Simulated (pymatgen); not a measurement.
# X-ray powder lines of V₃Si

V₃Si is cubic, space group Pm3̄n (No. 223). This is a computed pattern, not a measured one: kinematic X-ray intensities for Cu Kα₁ radiation (1.5406 Å) from 10° to 95°, with B factors of 0.5 to 0.6 Å² and neutral spherical atoms. Lines under 1 % of the strongest are left out. Each line is drawn as a peak 0.34° wide.

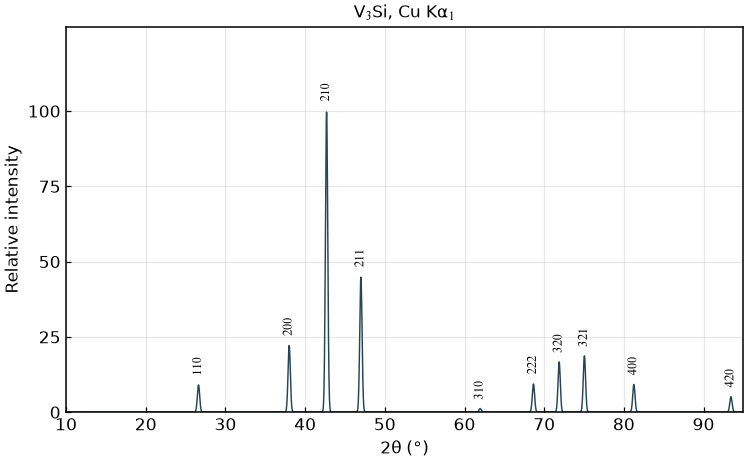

**The line at 47.00° is (211). How long is the edge of the cubic cell?** a = d√6 = 1.932 × 2.449 = 4.73 Å.

**What d belongs to the highest line, at 2θ = 42.69°?** d = λ / (2 sin θ) = 1.5406 / (2 × sin 21.345°) = 2.116 Å; the planes are (210).

**Where would the line at 47.00° stand with Co Kα radiation (1.79026 Å)?** The spacing stays at 1.932 Å, so sin θ = 1.79026 / (2 × 1.932) = 0.4633 and 2θ = 55.2°.

Run time: 1.7 s on 1 thread of Arm Neoverse V1, shared host (pymatgen, X-ray powder pattern, V3Si).
